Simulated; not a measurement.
Single-point calculation, with input and output: Cs2KLaF6

- system: Cs2KLaF6 (10 atoms in the cell)
- method: DFT PBE, scalar-relativistic, plane waves, PAW, no spin polarisation

The structure derives from a Materials Project entry.

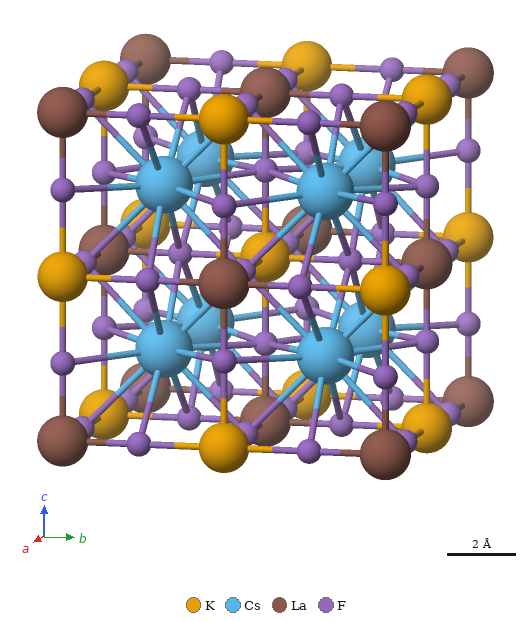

Fig. 1: The input geometry (ball-and-stick view of the cell 4 times as large as that of the calculation, set on its symmetry axes, seen slightly off an axis). An atom can appear more than once, as a periodic image.

The input
```yaml
crystal:
  lattice:
    - [0.0, 4.933774, 4.933774]
    - [4.933774, 0.0, 4.933774]
    - [4.933774, 4.933774, 0.0]
  atoms:
    - { symbol: K, position: [0.5, 0.5, 0.5] }
    - { symbol: Cs, position: [0.25, 0.25, 0.25] }
    - { symbol: Cs, position: [0.75, 0.75, 0.75] }
    - { symbol: La, position: [0.0, 0.0, 0.0] }
    - { symbol: F, position: [0.76381, 0.23619, 0.23619] }
    - { symbol: F, position: [0.23619, 0.76381, 0.76381] }
    - { symbol: F, position: [0.23619, 0.76381, 0.23619] }
    - { symbol: F, position: [0.76381, 0.23619, 0.76381] }
    - { symbol: F, position: [0.23619, 0.23619, 0.76381] }
    - { symbol: F, position: [0.76381, 0.76381, 0.23619] }
basis:
  ecutwfc: 420
  fft_grid_basis: typed
kpoints:
  mp_grid: { grid: [6, 6, 6] }
hamiltonian:
  xc: pbe
  pseudopotentials: { kind: paw }
scf:
  occupations: { method: gaussian, width: 0.05 }
output:
  forces: true
  stress: true
  eigenvalues: true
  bader: true
  write_density: true
  volumetric_format: npy
  elf: true
```

Run as:
```bash
dft run input.yaml --threads 2 --pin off --max-ram 4096MiB --backend cpu --events-out ev --progress --plain --runs-dir out
```

Log
```
Engine: dft, aarch64-unknown-linux-gnu
Pseudopotentials: kind: paw
Pseudopotential: K, paw, valence charge 9, recommended cutoff 420 eV (normal), K.paw
Pseudopotential: Cs, paw, valence charge 9, recommended cutoff 420 eV (normal), Cs.paw
Pseudopotential: La, paw, valence charge 11, recommended cutoff 420 eV (normal), La.paw
Pseudopotential: F, paw, valence charge 7, recommended cutoff 420 eV (normal), F.paw
Functional definition: PBE
  parameter kappa = 0.804
  parameter beta = 0.06672455060314922
  exchange = pbe_x(kappa = kappa, mu = beta*pi^2/3)
  correlation = pbe_c(beta = beta)
Crystal: 10 atoms, lattice volume = 240.197 Å³
Basis set: ecut = 420 eV, 4645 PW (Γ), exchange–correlation on 96×96×96 points (8 copies of the dense FFT grid, shifted against one another)
Bands: 50, of which v1, the nominal top of the filled ones, is band 40 counted from 1 (39 counted from 0)
Symmetry: 48 space group operations
Space group: Fm-3m (ITA 225), of the structure as read, at distance tolerance 6.2e-5 Å
k-points: 16 of 216
Non-local potential: K, projectors of the file, l = 0: 3, l = 1: 2, l = 2: 2
Non-local potential: Cs, projectors of the file, l = 0: 3, l = 1: 2, l = 2: 2, l = 3: 2
Non-local potential: La, projectors of the file, l = 0: 3, l = 1: 2, l = 2: 2, l = 3: 3
Non-local potential: F, projectors of the file, l = 0: 2, l = 1: 2, l = 2: 1
PAW form: soft (Blöchl's): semilocal exchange-correlation on the pseudo side does not see the compensation charge
PAW one-centre angular grid: K, 110 points (default); XC on 64 Gauss nodes
PAW one-centre angular grid: Cs, 194 points (default); XC on 64 Gauss nodes
PAW one-centre angular grid: La, 590 points (default); XC on 64 Gauss nodes
PAW one-centre angular grid: F, 110 points (default); XC on 64 Gauss nodes
Initial density: superposition of atomic densities (neutral atoms: chi_scale 0, normalization atom), corrected by the library's trained network
Initial wavefunctions: pseudopotential atomic-orbital guess
Functional: x = pbe(κ = 0.804, μ = 0.2195149727645171), c = pbe(β = 0.06672455060314922)
SCF iter   1: F=—  HF=-23995.852688 eV  |F-HF|=—  |Δ(HF+E_count)|=         —  Δρ=8.58e-4  dr2=3.83e-3  ethr=1.77e-3  ⟨swp⟩=7.5  Hψ=3559  notcnv=0
preconditioner: auto → Resta (q_TF=auto, 2.271 Å⁻¹)  ε∞=3.2  [insulator: Δε(μ)=6.044 eV  Ē_g=14.068 eV  σ=0.050 eV  W_gap=1.00  n_scr=58 (ndim 8)  ℏωp=20.9 eV  f_vac=0.114  D(μ)=0.00/eV (n_scr^D=0)  ε∞_Penn≈3.2]
SCF iter   2: F=—  HF=-23995.852253 eV  |F-HF|=—  |Δ(HF+E_count)|=   4.35e-4  Δρ=5.17e-4  dr2=7.78e-4  ethr=4.78e-6  ⟨swp⟩=2.5  Hψ=1733  notcnv=0  defer=6
SCF iter   3: F=—  HF=-23995.852313 eV  |F-HF|=—  |Δ(HF+E_count)|=   5.95e-5  Δρ=3.03e-4  dr2=2.17e-4  ethr=9.72e-7  ⟨swp⟩=2.2  Hψ=1367  notcnv=0  defer=6
SCF iter   4: F=—  HF=-23995.852305 eV  |F-HF|=—  |Δ(HF+E_count)|=   7.59e-6  Δρ=8.25e-5  dr2=1.41e-5  ethr=2.72e-7  ⟨swp⟩=2.0  Hψ=1052  notcnv=0  defer=6
SCF iter   5: F=—  HF=-23995.852085 eV  |F-HF|=—  |Δ(HF+E_count)|=   2.20e-4  Δρ=1.76e-5  dr2=6.53e-7  ethr=1.77e-8  ⟨swp⟩=2.0  Hψ=1404  notcnv=0  defer=6
SCF iter   6: F=-23995.852085 eV  HF=-23995.852085 eV  |F-HF|=1.88e-8  |Δ(HF+E_count)|=   2.83e-7  Δρ=5.17e-6  dr2=5.13e-8  ethr=1.25e-10  ⟨swp⟩=11.9  Hψ=3857  notcnv=0
SCF 1 converged in 6 iterations: F = -23995.852085 eV  dr2 = 5.13e-8
  greatest PAW one-centre occupation: 0.988 electrons in one spin orbital (limit 2), on the K atom at site 0 (counted from 0), in its partial waves of l = 0
```

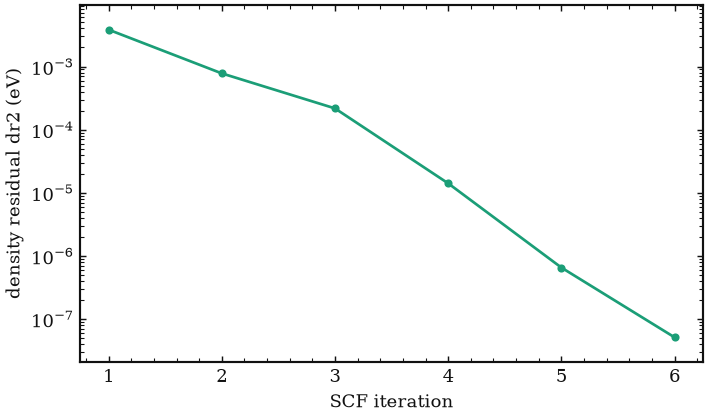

Fig. 2: Convergence of the self-consistent field: density residual dr2 against the SCF iteration. The residual falls at every step.

```
SCF converged after 6 iterations
Free energy (F): -23995.852085 eV
Harris-Foulkes:  -23995.852085 eV  (|F-HF|=1.88e-8)
Internal energy: -23995.852085 eV  (E = F + TS)
E sigma→0 (E₀):  -23995.852085 eV
Fermi energy:    4.479228 eV
--- Per-component energies (eV) ---
  E_band       = -499.281974
  E_kinetic    = 1971.347354
  E_local      = -5803.670473  (includes V_loc(G=0)·N_el)
  E_nonlocal   = 608.960546
  E_hartree    = 2219.105861
  E_xc         = -1106.357412
  E_vxc        = -1184.264407  (∫ρ·V_xc dr)
  E_paw        = -17534.374125  (= ΣΔE_a)
  E_vpaw       = -529.867690  (= ΣTr[D̂ρ^β])
  E_aug_tail   = 0.012287  (compensation charges beyond the density's cutoff)
  E_ewald      = -4350.876123
  E_smearing   = -0.000000  (= −TS)
  E_closure    = 0.000000  (closes the sum)
  Σ components = -23995.852085   (vs F -23995.852085, Δ=0.00e0)
--- Forces (eV/Å), atoms counted from 1 ---
  atom   1  K      0.00000000    -0.00000000     0.00000000
  atom   2  Cs     0.00000000    -0.00000000     0.00000000
  atom   3  Cs     0.00000000    -0.00000000     0.00000000
  atom   4  La    -0.00000000     0.00000000    -0.00000000
  atom   5  F     -0.06413426    -0.00000000     0.00000000
  atom   6  F      0.06413426     0.00000000    -0.00000000
  atom   7  F      0.00000000    -0.06413426    -0.00000000
  atom   8  F     -0.00000000     0.06413426    -0.00000000
  atom   9  F     -0.00000000     0.00000000    -0.06413426
  atom  10  F     -0.00000000    -0.00000000     0.06413426
  max |Σ_I F_I| component: 5.55e-17 eV/Å
--- Stress (GPa, compression-positive) ---
       -0.114924       0.000000      -0.000000
       -0.000000      -0.114924      -0.000000
       -0.000000       0.000000      -0.114924
  P = ⅓ Tr σ = -0.1149 GPa (-1.149 kbar)
--- Band table (eV; the first three rows and the last of 16) ---
  k-point 0: bands = ["-26.5468", "-23.8504", "-17.8530", "-17.8530", "-17.8530", "-17.6552", "-17.6552", "-17.5424", "-16.8313", "-16.8016", "-10.0030", "-10.0030", "-10.0030", "-7.3634", "-7.3634", "-7.3634", "-3.8189", "-3.8189", "-3.8189", "-3.6184", "-3.6184", "-3.6184", "0.0482", "0.0482", "0.3915", "0.5355", "0.5355", "0.5355", "0.9411", "0.9411", "0.9411", "1.0007", "1.0007", "1.0007", "1.2471", "1.2471", "1.2471", "1.3956", "1.3956", "1.3956", "7.5072", "8.3149", "8.5043", "8.5043", "8.5043", "8.7059", "8.7059", "8.7059", "9.0108", "9.0108"]
  k-point 1: bands = ["-26.5468", "-23.8505", "-17.8529", "-17.8496", "-17.8496", "-17.6590", "-17.6590", "-17.5371", "-16.8328", "-16.8073", "-9.9988", "-9.9982", "-9.9982", "-7.3711", "-7.3711", "-7.3698", "-3.8002", "-3.8002", "-3.7813", "-3.6260", "-3.6260", "-3.6148", "0.0814", "0.0814", "0.4369", "0.4932", "0.5339", "0.5339", "0.9150", "0.9150", "0.9272", "0.9553", "0.9967", "0.9967", "1.2173", "1.2173", "1.2315", "1.3398", "1.3744", "1.3744", "7.7539", "8.3141", "8.5013", "8.5013", "8.5052", "8.7081", "8.7081", "8.7119", "9.1665", "9.1665"]
  k-point 2: bands = ["-26.5467", "-23.8507", "-17.8529", "-17.8425", "-17.8425", "-17.6671", "-17.6671", "-17.5260", "-16.8347", "-16.8201", "-9.9905", "-9.9887", "-9.9887", "-7.3866", "-7.3866", "-7.3822", "-3.7527", "-3.7527", "-3.7000", "-3.6511", "-3.6511", "-3.6124", "0.1542", "0.1542", "0.3885", "0.5306", "0.5306", "0.5798", "0.7823", "0.8626", "0.8626", "0.9828", "0.9828", "0.9904", "1.1686", "1.1686", "1.1941", "1.2008", "1.3238", "1.3238", "8.2911", "8.4053", "8.4969", "8.4969", "8.5070", "8.7111", "8.7111", "8.7166", "9.4158", "9.4158"]
  k-point 15: bands = ["-26.5466", "-23.8507", "-17.8634", "-17.8575", "-17.8445", "-17.6636", "-17.6581", "-17.4953", "-16.8381", "-16.8347", "-9.9991", "-9.9975", "-9.9886", "-7.3862", "-7.3661", "-7.3658", "-3.7413", "-3.7227", "-3.7109", "-3.6355", "-3.5858", "-3.5614", "-0.0528", "0.1085", "0.2842", "0.4381", "0.5448", "0.5651", "0.8004", "0.8545", "0.8723", "0.9051", "0.9290", "0.9355", "1.0372", "1.1103", "1.2021", "1.2814", "1.4334", "1.4468", "8.3185", "8.4988", "8.5002", "8.5010", "8.7048", "8.7203", "8.7259", "9.2001", "9.3740", "9.5589"]
--- Bader charges: 10 sites ---
  site symbol  charge [e]  shift [e]
     0      K      0.8780     0.0000
     1     Cs      0.9137     0.0000
     2     Cs      0.9137     0.0000
     3     La      2.2300     0.0004
     4      F     -0.8226     0.0001
     5      F     -0.8226     0.0001
     6      F     -0.8226     0.0001
     7      F     -0.8226     0.0001
     8      F     -0.8226     0.0001
     9      F     -0.8226     0.0001
  estimated error of the sums over rays = 1.9e-4 e
```

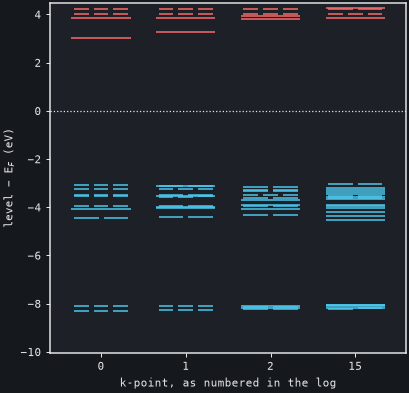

Fig. 3: Kohn–Sham levels near the Fermi level (dotted) at the few k-points that the log prints; levels within 0.02 eV of each other stand side by side. Among these points the highest filled and lowest empty levels are 6.06 eV apart, which is the gap on the mesh.

Key numbers

```json
{"quantity": "outcome", "value": "converged"}
{"quantity": "space group (tolerance 0.01 Å)", "value": "Fm-3m (225)"}
{"quantity": "electrons treated", "value": "80"}
{"quantity": "free energy", "value": "−23995.8521 eV"}
{"quantity": "Fermi energy", "value": "4.479 eV"}
{"quantity": "gap on the k-point mesh", "value": "6.06 eV"}
{"quantity": "pressure", "value": "−0.11 GPa"}
{"quantity": "largest force (length of the vector)", "value": "0.064 eV/Å"}
{"quantity": "hardware", "value": "2 threads of Arm Neoverse N1, 98 GiB of memory available, shared host"}
{"quantity": "wall time", "value": "48 s (CPU time 94 s)"}
{"quantity": "peak memory", "value": "0.59 GiB"}
```
